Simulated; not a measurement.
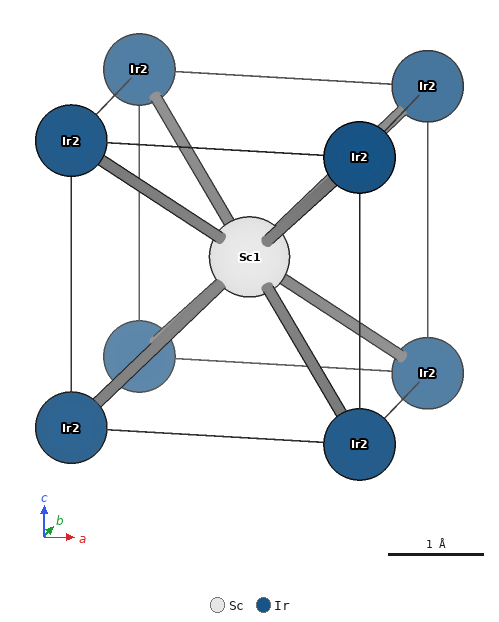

Fig. 1: The structure as given in the input (ball-and-stick view of the cell of the calculation, seen slightly off an axis; atoms are numbered from 1 in the order of the input). Near neighbours in the crystal (not all of them lie inside the picture): Sc has 8 Ir at 2.72 Å; Ir has 8 Sc at 2.72 Å.

Run report: ScIr, elastic-constant calculation

The run: elastic-constant calculation of ScIr (Pm-3m, 2 atoms in the cell). Method and program: DFT, PBEsol, PAW with the program's default frozen-core files, scalar-relativistic; elastic constants from stresses of strained cells, no spin polarisation.

The structure derives from an entry of the Crystallography Open Database. It belongs to a series of runs on one base structure; here: under 10 GPa. Figures and captions count atoms from 1; the log counts them from 0 in places.

## The input
```yaml
crystal:
  lattice:
    - [3.13700527408, 0.0, 0.0]
    - [0.0, 3.13700527408, 0.0]
    - [0.0, 0.0, 3.13700527408]
  atoms:
    - { symbol: Sc, position: [0.5, 0.5, 0.5] }
    - { symbol: Ir, position: [0.0, 0.0, 0.0] }
kpoints:
  mp_grid: { grid: [14, 14, 14] }
scf:
  occupations: { method: fermi_dirac, width: 0.05 }
hamiltonian:
  xc: pbesol
  pseudopotentials: { kind: paw }
elastic:
  mode: relaxed_ion
  stencil: two_point
  amplitude: 0.005
```

Hardware: 1 thread of Intel Xeon (Granite Rapids), 64 GiB of memory available, shared host.

Command:
```bash
dft run input.yaml --threads 1 --pin off --max-ram 3072MiB --backend cpu --events-out ev --progress --plain --runs-dir out
```

## Output
```
Engine: dft, x86_64-unknown-linux-gnu
Pseudopotentials: kind: paw
Pseudopotential: Sc, paw, valence charge 11, recommended cutoff 420 eV (normal), Sc.paw
Pseudopotential: Ir, paw, valence charge 17, recommended cutoff 420 eV (normal), Ir.paw
Functional definition: PBEsol
  exchange = pbesol_x
  correlation = pbesol_c
Crystal: 2 atoms, lattice volume = 30.871 Å³
Basis set: ecut = 420 eV, 619 PW (Γ), exchange–correlation on 48×48×48 points (8 copies of the dense FFT grid, shifted against one another)
Bands: 18, of which v1, the nominal top of the filled ones, is band 14 counted from 1 (13 counted from 0)
Symmetry: 48 space group operations
Space group: Pm-3m (ITA 221), of the structure as read, at distance tolerance 3.1e-5 Å
k-points: 120 of 2744
Non-local potential: Sc, projectors of the file, l = 0: 3, l = 1: 2, l = 2: 3, l = 3: 1
Non-local potential: Ir, projectors of the file, l = 0: 3, l = 1: 2, l = 2: 2, l = 3: 1
PAW form: soft (Blöchl's): semilocal exchange-correlation on the pseudo side does not see the compensation charge
PAW frozen core: Sc, regenerated for the run's functional, and the local potential with it (the file was generated under x = pbe(κ = 0.804, μ = 0.2195149727645171), c = pbe(β = 0.06672455060314922))
PAW frozen core: Ir, regenerated for the run's functional, and the local potential with it (the file was generated under x = pbe(κ = 0.804, μ = 0.2195149727645171), c = pbe(β = 0.06672455060314922))
PAW one-centre angular grid: Sc, 590 points (default); XC on 64 Gauss nodes
PAW one-centre angular grid: Ir, 590 points (default); XC on 64 Gauss nodes
Initial density: superposition of atomic densities (neutral atoms: chi_scale 0, normalization atom), corrected by the library's trained network
Initial wavefunctions: pseudopotential atomic-orbital guess
Functional: x = pbesol(κ = 0.804, μ = 0.12345679012345678), c = pbesol(β = 0.046)
SCF iter   1: F=—  HF=-13912.377111 eV  |F-HF|=—  |Δ(HF+E_count)|=         —  Δρ=1.14e-2  dr2=6.64e-2  ethr=1.77e-3  ⟨swp⟩=3.7  Hψ=8647  notcnv=0
preconditioner: auto → none  [metal: Δε(μ)=0.044 eV  Ē_g=13.711 eV  σ=0.050 eV  W_gap=0.21  n_scr=6 (ndim 8)  ℏωp=28.4 eV  f_vac=0.000  D(μ)=0.66/eV (n_scr^D=0)  sad-step TF]
SCF iter   2: F=—  HF=-13912.372003 eV  |F-HF|=—  |Δ(HF+E_count)|=   5.11e-3  Δρ=7.72e-3  dr2=3.38e-2  ethr=2.37e-4  ⟨swp⟩=2.0  Hψ=3509  notcnv=0
SCF iter   3: F=—  HF=-13912.367120 eV  |F-HF|=—  |Δ(HF+E_count)|=   4.88e-3  Δρ=1.25e-3  dr2=6.10e-4  ethr=1.21e-4  ⟨swp⟩=1.9  Hψ=2624  notcnv=0
SCF iter   4: F=—  HF=-13912.367024 eV  |F-HF|=—  |Δ(HF+E_count)|=   9.62e-5  Δρ=2.34e-4  dr2=6.60e-6  ethr=2.18e-6  ⟨swp⟩=2.2  Hψ=2916  notcnv=0
SCF iter   5: F=—  HF=-13912.367036 eV  |F-HF|=—  |Δ(HF+E_count)|=   1.18e-5  Δρ=1.14e-5  dr2=2.24e-8  ethr=2.36e-8  ⟨swp⟩=2.3  Hψ=3327  notcnv=0
SCF iter   6: F=—  HF=-13912.367035 eV  |F-HF|=—  |Δ(HF+E_count)|=   2.55e-7  Δρ=1.78e-6  dr2=2.19e-10  ethr=7.99e-11  ⟨swp⟩=2.1  Hψ=3763  notcnv=0
SCF iter   7: F=—  HF=-13912.367035 eV  |F-HF|=—  |Δ(HF+E_count)|=  4.00e-11  Δρ=1.39e-7  dr2=1.65e-12  ethr=7.80e-13 (applied; sched 1.00e-12)  ⟨swp⟩=2.4  Hψ=3874  notcnv=0
SCF iter   8: F=—  HF=-13912.367035 eV  |F-HF|=—  |Δ(HF+E_count)|=  1.82e-12  Δρ=2.37e-8  dr2=1.23e-13  ethr=1.00e-12  ⟨swp⟩=4.0  Hψ=7752  notcnv=0
SCF iter   9: F=-13912.367035 eV  HF=-13912.367035 eV  |F-HF|=3.64e-12  |Δ(HF+E_count)|=  1.82e-12  Δρ=2.30e-9  dr2=1.67e-15  ethr=1.00e-12  ⟨swp⟩=3.2  Hψ=6048  notcnv=0
SCF 1 converged in 9 iterations: F = -13912.367035 eV  dr2 = 1.67e-15
  greatest PAW one-centre occupation: 1.000 electrons in one spin orbital (limit 2), on the Ir atom at site 1 (counted from 0), in its partial waves of l = 0
Crystal: 2 atoms, lattice volume = 30.716 Å³
Symmetry: 16 space group operations
k-points: 288 of 2744
Initial density: handed on by an earlier stage of this run
Initial wavefunctions: those handed on with the density
iter 1 solved again at ethr=2.03e-6 eV; its pass at ethr=3.10e-3 eV (dr2=5.68e-4 eV) is discarded
SCF iter   1: F=—  HF=-13912.356851 eV  |F-HF|=—  |Δ(HF+E_count)|=         —  Δρ=1.14e-3  dr2=4.75e-4  ethr=2.03e-6  ⟨swp⟩=2.3  Hψ=28316  notcnv=0
preconditioner: auto → none  [metal: Δε(μ)=0.003 eV  Ē_g=13.746 eV  σ=0.050 eV  W_gap=0.02  n_scr=6 (ndim 8)  ℏωp=28.4 eV  f_vac=0.000  D(μ)=0.73/eV (n_scr^D=6)]
SCF iter   2: F=—  HF=-13912.356790 eV  |F-HF|=—  |Δ(HF+E_count)|=   6.15e-5  Δρ=3.97e-4  dr2=5.01e-5  ethr=1.70e-6  ⟨swp⟩=1.5  Hψ=5329  notcnv=0
SCF iter   3: F=—  HF=-13912.356789 eV  |F-HF|=—  |Δ(HF+E_count)|=   9.03e-7  Δρ=8.82e-5  dr2=2.41e-6  ethr=1.79e-7  ⟨swp⟩=1.8  Hψ=5597  notcnv=0
SCF iter   4: F=—  HF=-13912.356789 eV  |F-HF|=—  |Δ(HF+E_count)|=   2.95e-7  Δρ=1.78e-5  dr2=5.28e-8  ethr=8.62e-9  ⟨swp⟩=2.3  Hψ=6738  notcnv=0
SCF iter   5: F=—  HF=-13912.356789 eV  |F-HF|=—  |Δ(HF+E_count)|=   1.60e-8  Δρ=3.94e-6  dr2=3.23e-9  ethr=1.88e-10  ⟨swp⟩=2.0  Hψ=8156  notcnv=0
SCF iter   6: F=—  HF=-13912.356789 eV  |F-HF|=—  |Δ(HF+E_count)|=  6.68e-10  Δρ=5.08e-7  dr2=4.39e-11  ethr=1.15e-11  ⟨swp⟩=2.6  Hψ=7583  notcnv=0
SCF iter   7: F=—  HF=-13912.356789 eV  |F-HF|=—  |Δ(HF+E_count)|=  9.09e-12  Δρ=7.24e-8  dr2=8.63e-13  ethr=1.57e-13 (applied; sched 1.00e-12)  ⟨swp⟩=2.1  Hψ=8111  notcnv=0
SCF iter   8: F=-13912.356789 eV  HF=-13912.356789 eV  |F-HF|=0.00e0  |Δ(HF+E_count)|=    0.00e0  Δρ=1.06e-8  dr2=3.18e-14  ethr=1.00e-12  ⟨swp⟩=4.0  Hψ=16200  notcnv=0
SCF 2 converged in 8 iterations: F = -13912.356789 eV  dr2 = 3.18e-14
Crystal: 2 atoms, lattice volume = 31.025 Å³
iter 1 solved again at ethr=3.20e-8 eV; its pass at ethr=3.10e-3 eV (dr2=8.95e-6 eV) is discarded
SCF iter   1: F=—  HF=-13912.376149 eV  |F-HF|=—  |Δ(HF+E_count)|=         —  Δρ=2.36e-4  dr2=8.91e-6  ethr=3.20e-8  ⟨swp⟩=1.2  Hψ=23994  notcnv=0
preconditioner: auto → none  [metal: Δε(μ)=0.016 eV  Ē_g=13.709 eV  σ=0.050 eV  W_gap=0.08  n_scr=6 (ndim 8)  ℏωp=28.3 eV  f_vac=0.000  D(μ)=0.74/eV (n_scr^D=6)]
SCF iter   2: F=—  HF=-13912.376158 eV  |F-HF|=—  |Δ(HF+E_count)|=   8.81e-6  Δρ=7.72e-5  dr2=4.28e-7  ethr=3.18e-8  ⟨swp⟩=2.6  Hψ=7902  notcnv=0
SCF iter   3: F=—  HF=-13912.376156 eV  |F-HF|=—  |Δ(HF+E_count)|=   2.26e-6  Δρ=2.54e-5  dr2=2.98e-8  ethr=1.53e-9  ⟨swp⟩=1.5  Hψ=5503  notcnv=0
SCF iter   4: F=—  HF=-13912.376156 eV  |F-HF|=—  |Δ(HF+E_count)|=   5.52e-8  Δρ=2.47e-6  dr2=1.91e-10  ethr=1.06e-10  ⟨swp⟩=1.9  Hψ=5657  notcnv=0
SCF iter   5: F=—  HF=-13912.376156 eV  |F-HF|=—  |Δ(HF+E_count)|=  6.04e-10  Δρ=3.82e-7  dr2=1.16e-11  ethr=6.84e-13 (applied; sched 1.00e-12)  ⟨swp⟩=2.3  Hψ=8443  notcnv=0
SCF iter   6: F=—  HF=-13912.376156 eV  |F-HF|=—  |Δ(HF+E_count)|=  1.09e-11  Δρ=5.75e-8  dr2=3.95e-13  ethr=4.15e-14 (applied; sched 1.00e-12)  ⟨swp⟩=2.8  Hψ=9362  notcnv=0
SCF iter   7: F=-13912.376156 eV  HF=-13912.376156 eV  |F-HF|=3.64e-12  |Δ(HF+E_count)|=    0.00e0  Δρ=5.50e-9  dr2=3.05e-15  ethr=1.00e-12  ⟨swp⟩=4.0  Hψ=15928  notcnv=0
SCF 3 converged in 7 iterations: F = -13912.376156 eV  dr2 = 3.05e-15
Crystal: 2 atoms, lattice volume = 30.870 Å³
Symmetry: 8 space group operations
k-points: 456 of 2744
iter 1 solved again at ethr=5.84e-8 eV; its pass at ethr=3.10e-3 eV (dr2=1.64e-5 eV) is discarded
SCF iter   1: F=—  HF=-13912.366769 eV  |F-HF|=—  |Δ(HF+E_count)|=         —  Δρ=3.90e-4  dr2=3.00e-5  ethr=5.84e-8  ⟨swp⟩=3.0  Hψ=46849  notcnv=0
preconditioner: auto → none  [metal: Δε(μ)=0.027 eV  Ē_g=13.727 eV  σ=0.050 eV  W_gap=0.13  n_scr=6 (ndim 8)  ℏωp=28.4 eV  f_vac=0.000  D(μ)=0.73/eV (n_scr^D=6)]
SCF iter   2: F=—  HF=-13912.366769 eV  |F-HF|=—  |Δ(HF+E_count)|=   1.79e-8  Δρ=1.68e-4  dr2=4.16e-6  ethr=5.84e-8  ⟨swp⟩=2.7  Hψ=12289  notcnv=0
SCF iter   3: F=—  HF=-13912.366764 eV  |F-HF|=—  |Δ(HF+E_count)|=   4.45e-6  Δρ=1.91e-5  dr2=2.35e-8  ethr=1.49e-8  ⟨swp⟩=2.6  Hψ=12118  notcnv=0
SCF iter   4: F=—  HF=-13912.366765 eV  |F-HF|=—  |Δ(HF+E_count)|=   9.71e-7  Δρ=2.04e-6  dr2=2.95e-10  ethr=8.41e-11  ⟨swp⟩=2.0  Hψ=13139  notcnv=0
SCF iter   5: F=—  HF=-13912.366765 eV  |F-HF|=—  |Δ(HF+E_count)|=  1.78e-10  Δρ=2.73e-7  dr2=1.39e-11  ethr=1.05e-12  ⟨swp⟩=2.6  Hψ=12959  notcnv=0
SCF iter   6: F=—  HF=-13912.366765 eV  |F-HF|=—  |Δ(HF+E_count)|=  1.82e-12  Δρ=6.39e-8  dr2=8.78e-13  ethr=4.95e-14 (applied; sched 1.00e-12)  ⟨swp⟩=2.0  Hψ=13616  notcnv=0
SCF iter   7: F=-13912.366765 eV  HF=-13912.366765 eV  |F-HF|=3.64e-12  |Δ(HF+E_count)|=  3.64e-12  Δρ=8.69e-9  dr2=1.05e-14  ethr=1.00e-12  ⟨swp⟩=4.0  Hψ=25666  notcnv=0
SCF 4 converged in 7 iterations: F = -13912.366765 eV  dr2 = 1.05e-14
iter 1 solved again at ethr=2.68e-10 eV; its pass at ethr=3.10e-3 eV (dr2=7.50e-8 eV) is discarded
SCF iter   1: F=—  HF=-13912.366756 eV  |F-HF|=—  |Δ(HF+E_count)|=         —  Δρ=8.88e-5  dr2=7.29e-8  ethr=2.68e-10  ⟨swp⟩=2.1  Hψ=44259  notcnv=0
preconditioner: auto → none  [metal: Δε(μ)=0.028 eV  Ē_g=13.727 eV  σ=0.050 eV  W_gap=0.14  n_scr=6 (ndim 8)  ℏωp=28.4 eV  f_vac=0.000  D(μ)=0.73/eV (n_scr^D=6)]
SCF iter   2: F=—  HF=-13912.366765 eV  |F-HF|=—  |Δ(HF+E_count)|=   9.19e-6  Δρ=4.42e-5  dr2=1.40e-8  ethr=2.60e-10  ⟨swp⟩=1.0  Hψ=8209  notcnv=0
SCF iter   3: F=—  HF=-13912.366765 eV  |F-HF|=—  |Δ(HF+E_count)|=   2.35e-7  Δρ=4.64e-6  dr2=9.27e-10  ethr=5.00e-11  ⟨swp⟩=1.2  Hψ=8373  notcnv=0
SCF iter   4: F=—  HF=-13912.366765 eV  |F-HF|=—  |Δ(HF+E_count)|=   2.11e-9  Δρ=2.12e-7  dr2=2.42e-12  ethr=3.31e-12  ⟨swp⟩=2.2  Hψ=12736  notcnv=0
SCF iter   5: F=—  HF=-13912.366765 eV  |F-HF|=—  |Δ(HF+E_count)|=  7.28e-12  Δρ=5.19e-8  dr2=2.88e-13  ethr=1.00e-12  ⟨swp⟩=4.1  Hψ=28374  notcnv=0
SCF iter   6: F=-13912.366765 eV  HF=-13912.366765 eV  |F-HF|=1.82e-12  |Δ(HF+E_count)|=  5.46e-12  Δρ=5.90e-9  dr2=6.21e-15  ethr=1.00e-12  ⟨swp⟩=4.0  Hψ=23962  notcnv=0
SCF 5 converged in 6 iterations: F = -13912.366765 eV  dr2 = 6.21e-15
SCF converged after 9 iterations
Free energy (F): -13912.367035 eV
Harris-Foulkes:  -13912.367035 eV  (|F-HF|=3.64e-12)
Internal energy: -13912.360774 eV  (E = F + TS)
E sigma→0 (E₀):  -13912.363904 eV
Entropy (-TS):   -0.006262 eV (-3.131 meV/atom)
Fermi energy:    19.503568 eV
--- Per-component energies (eV) ---
  E_band       = -238.645693
  E_kinetic    = 890.404404
  E_local      = -1916.391455  (includes V_loc(G=0)·N_el)
  E_nonlocal   = 160.185013
  E_hartree    = 705.061163
  E_xc         = -372.558327
  E_vxc        = -431.889813  (∫ρ·V_xc dr)
  E_paw        = -10021.190626  (= ΣΔE_a)
  E_vpaw       = -351.076218  (= ΣTr[D̂ρ^β])
  E_aug_tail   = 0.000049  (compensation charges beyond the density's cutoff)
  E_ewald      = -3358.265303
  E_core_change = 0.394310  (= ΣΔE_core)
  E_smearing   = -0.006262  (= −TS)
  E_closure    = 0.000000  (closes the sum)
  Σ components = -13912.367035   (vs F -13912.367035, Δ=0.00e0)
--- Forces (eV/Å), atoms counted from 1 ---
  atom   1  Sc     0.00000000    -0.00000000    -0.00000000
  atom   2  Ir    -0.00000000    -0.00000000    -0.00000000
  max |Σ_I F_I| component: 8.78e-29 eV/Å
--- Stress (GPa, compression-positive) ---
       10.014566       0.000000       0.000000
        0.000000      10.014566       0.000000
        0.000000       0.000000      10.014566
  P = ⅓ Tr σ = 10.0146 GPa (100.146 kbar)
--- Band table (eV; the first three rows and the last of 120) ---
  k-point 0: bands = ["-72.7657", "-29.6099", "-29.6099", "-29.6099", "-29.3470", "-7.9663", "-7.9663", "-7.9663", "11.1231", "13.9982", "13.9982", "17.4393", "17.4393", "17.4393", "21.8172", "21.8172", "24.1314", "24.1314"]
  k-point 1: bands = ["-72.7656", "-29.6296", "-29.6094", "-29.6094", "-29.3294", "-7.9870", "-7.9658", "-7.9658", "11.2329", "14.0425", "14.0792", "17.4137", "17.4137", "17.4667", "21.7066", "21.8504", "23.8443", "23.8443"]
  k-point 2: bands = ["-72.7652", "-29.6759", "-29.6082", "-29.6082", "-29.2892", "-8.0448", "-7.9645", "-7.9645", "11.5525", "14.1720", "14.3128", "17.3439", "17.3439", "17.5458", "21.3958", "21.9255", "23.2206", "23.2206"]
  k-point 119: bands = ["-72.7577", "-29.6822", "-29.6822", "-29.6822", "-29.2370", "-8.2735", "-8.2735", "-8.2735", "15.5477", "15.5477", "15.5477", "18.1983", "18.1983", "18.1983", "19.2705", "19.2705", "24.1832", "24.1832"]
--- Elastic constants: 2 strain directions × 2 members + reference (group order 48) ---
  dense FFT box of the reference and of every strained cell: 24×24×24
  strains applied: 11, 23; error gains: componentwise 1.00 (the most a stress slope's error grows in a printed constant), spectral 1.73 (1 for all six strains in a standard setting)
  C = ∂σ_k/∂η_j (tension-positive GPa; Voigt order 11 22 33 23 13 12):
       235.443    218.775    218.775     -0.000     -0.000     -0.000
       218.775    235.443    218.775     -0.000     -0.000     -0.000
       218.775    218.775    235.443     -0.000     -0.000     -0.000
        -0.000     -0.000      0.000    107.422      0.000      0.000
         0.000      0.000     -0.000     -0.000    107.422     -0.000
         0.000     -0.000      0.000      0.000      0.000    107.422
  reference stress σ⁰ (GPa):    -10.015    -10.015    -10.015     -0.000     -0.000     -0.000
  C* (energy form; C + prestress term) asymmetry max|C*_kj − C*_jk| = 8.527e-14 GPa — a small one proves nothing (zero by symmetry where the batch's group is 432, −43m or m−3m); a large one is finite-difference/SCF noise where every solve meets its electron count
  moduli (Voigt/Reuss/Hill, GPa): K = 224.33/224.33/224.33   G = 67.79/18.66/43.22   E = 121.85   ν = 0.409
  mechanically stable: yes (min eigenvalue of sym C = 16.67 GPa)
  strain η (Voigt 11):  stress-route row diagonal C_11 = 235.44 GPa, energy-path curvature d²(F+E_count+ΔE)/dδ²/Ω₀ = 234.21 GPa
         δ    σ_11 (GPa)             F (eV)   n_scf  n_hpsi   n_pw
    -5.000e-3     -11.2991      -13912.3567891       8   89614    624   relax 0 steps, max|allowed force component| 1.58e-30 eV/Å
     5.000e-3      -8.9447      -13912.3761557       7   80395    624   relax 0 steps, max|allowed force component| 2.17e-30 eV/Å
  strain η (Voigt 23):  stress-route row diagonal C_44 = 107.42 GPa, energy-path curvature d²(F+E_count+ΔE)/dδ²/Ω₀ = 112.45 GPa
         δ    σ_23 (GPa)             F (eV)   n_scf  n_hpsi   n_pw
    -5.000e-3      -0.5371      -13912.3667652       7  142296    624   relax 0 steps, max|allowed force component| 3.55e-30 eV/Å
     5.000e-3       0.5371      -13912.3667652       6  131571    624   relax 0 steps, max|allowed force component| 3.16e-30 eV/Å
```

## File elastic.tsv
```
# convention: tension-positive GPa; Voigt order 11 22 33 23 13 12; engineering shear strains; stresses and constants hold the Pulay correction, whose part of sigma0, of c and of each member's stress the lines and columns named pulay_correction_..._gpa give (of
# sigma0_gpa = -1.0014565541e1 -1.0014565541e1 -1.0014565541e1 -0.0000000000e0 -0.0000000000e0 -0.0000000000e0
# pulay_correction_sigma0_gpa = -4.0855987829e-2 -4.0855987829e-2 -4.0855987829e-2 -0.0000000000e0 -0.0000000000e0 -0.0000000000e0
# c_energy_asymmetry_gpa = 8.5265128291e-14
# group_order = 48
# error_gain_componentwise = 1.0000000000e0	error_gain_spectral = 1.7320508076e0
# k_voigt_gpa = 2.2433080367e2	k_reuss_gpa = 2.2433080367e2	k_hill_gpa = 2.2433080367e2
# g_voigt_gpa = 6.7786556055e1	g_reuss_gpa = 1.8663217643e1	g_hill_gpa = 4.3224886849e1
# youngs_gpa = 1.2184858242e2	poisson = 4.0947254351e-1
# min_eigenvalue_gpa = 1.6668105075e1	stable = true
# k	c_k1_gpa	c_k2_gpa	c_k3_gpa	c_k4_gpa	c_k5_gpa	c_k6_gpa	c_energy_k1_gpa	c_energy_k2_gpa	c_energy_k3_gpa	c_energy_k4_gpa	c_energy_k5_gpa	c_energy_k6_gpa	pulay_correction_c_k1_gpa	pulay_correction_c_k2_gpa	pulay_correction_c_k3_gpa	pulay_correction_c_k4_gpa	pu
```

## Summary

| quantity | value |
| --- | --- |
| outcome | converged |
| space group (tolerance 0.01 Å) | Pm-3m (221) |
| electrons treated | 28 |
| free energy | −13912.3670 eV |
| Fermi energy | 19.504 eV |
| pressure | 10.01 GPa |
| largest force (length of the vector) | under 0.001 eV/Å |
| wall time | 23 s |
| peak memory | 0.55 GiB |

## Remarks

Spin–orbit coupling is left out, which matters for Ir. The cell is under a pressure of 10.0 GPa at this level, so it is not at its equilibrium volume.
